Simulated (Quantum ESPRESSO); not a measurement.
# Energy of MnH₂O₂ against its magnetic moment

Pyrochroite (MnH₂O₂), trigonal, space group P3̄m1 (No. 164), with a = 3.250 Å and c = 4.480 Å. The total spin moment was held at a series of values (the cell holds 5 atoms), computed with PBEsol in Quantum ESPRESSO (a plane-wave cutoff of 544 eV and 8 × 8 × 8 k-points). The second plot shows the slope dE/dM, which is the magnetic field needed to hold each moment. Energies count from the state without a moment.

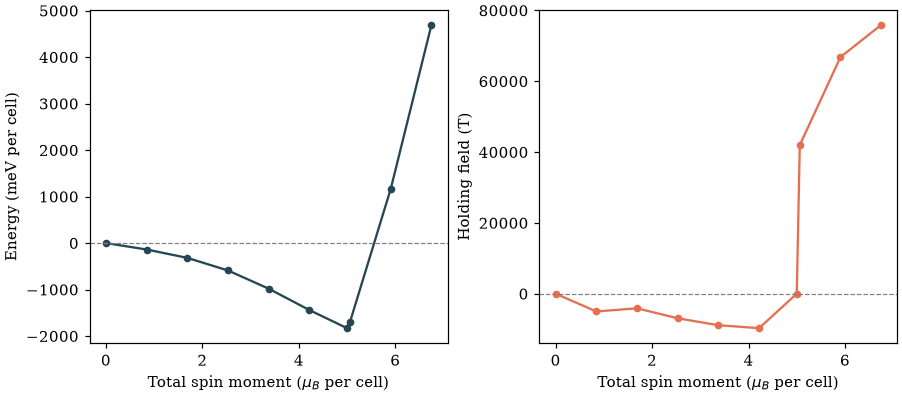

The curve falls from the start: without spin the crystal is unstable towards a moment. A run with a free moment settles at 5.00 μB per cell, where the slope vanishes. The lowest point of the curve is 1830 meV below the state without spin. Holding 6.75 μB would take about 76000 T, far more than any laboratory magnet gives. Only uniform moments are compared here; antiferromagnetic orders would need separate runs.

Measured cost of this study's runs, whether or not they are used above (Quantum ESPRESSO's pw.x, SCF, PBEsol, spin-polarised, MnH2O2, 5 atoms, k-mesh 8×8×8, cutoff 544.2 eV): 10 runs, 27 to 39 s each, on 2 MPI ranks of Arm Neoverse V1, shared host.

[This study's Quantum ESPRESSO runs used version 7.5.]
